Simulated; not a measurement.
The system is GaF (model structure), space group Cmcm.

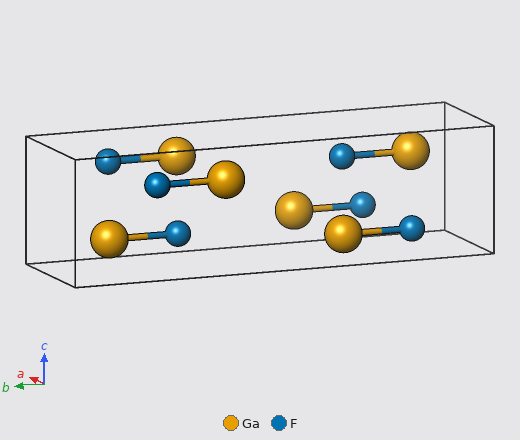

The structure (gallium orange, fluorine blue). Some periodic images of atoms are drawn too.

```xyz
4
Lattice="1.8022 -6.3087 0.0000 1.8022 6.3087 0.0000 0.0000 0.0000 3.6344" Properties=species:S:1:pos:R:3 pbc="T T T"
Ga    1.8022   -1.7704    0.9086
Ga    1.8022    1.7704    2.7258
F     1.8022    3.8354    2.7258
F     1.8022   -3.8354    0.9086
```

Computed with an electronic-structure code: DFT, PBE, plane-wave PAW, default files, scalar-relativistic, independent-particle optical response without local fields. Settings: response mesh 12×12×12, line width 0.15 eV, cutoff 420 eV, fixed occupations, geometry relaxed. Excitons and phonon-assisted transitions are missing, and so are local fields; PBE gaps are as a rule too small, which pulls the onset down and ε∞ up.

Question: What does the calculation give for the Im ε against photon energy?

Light drives vertical transitions, so the absorption sets in only above the least direct gap, 2.24 eV, apart from the broadening. Distinct peaks of the Im ε (E ∥ x) stand at 3.6 and 5.0 eV; the one at 3.6 eV is strongest. It passes 3 % of its top at 3.05 eV.

The Im ε has structure finer than the step of the table below, so its rows give means over 2.5 eV, whole bins alone (the curve runs from 0 to 30 eV). Peaks (eV: height): E ∥ x 3.60: 8.48, 5.00: 5.64; E ∥ y 4.20: 7.01, 7.65: 3.77; E ∥ z 3.75: 8.41.

Im ε against photon energy; means over each step:

```
photon energy (eV)  E ∥ x  E ∥ y  E ∥ z
               2.5   1.63  0.637   1.87
               5.0   4.92   5.17   4.99
               7.5   2.34   3.08   2.26
              10.0   1.44   1.52   1.38
              12.5  0.465  0.673  0.557
              15.0  0.507  0.469  0.441
              17.5  0.548  0.560  0.558
              20.0  0.510  0.480  0.514
              22.5  0.339  0.265  0.344
              25.0  0.266  0.258  0.270
              27.5  0.223  0.194  0.217
```

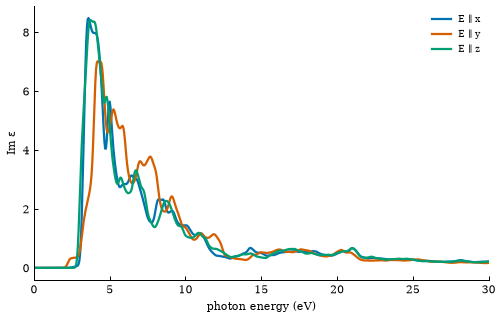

Im ε, plotted against photon energy.

Cost of the run (SCF and optical response, PBE, GaF, 4 atoms, k-mesh 7×7×6, cutoff 420 eV, dense mesh 12×12×12): 2.2 min of wall time on 2 threads of AMD EPYC 9R45 (Zen 5), shared host.

[Logs are printed without paths, hosts, clocks, repeated set-up lines and the standing remarks that a program may print on its own settings, such as how far it seeks lower states.]

[Hosts, paths, dates, database ids (printed as entryN), source tags and the programs' standing remarks are cut or masked in the printed files.]
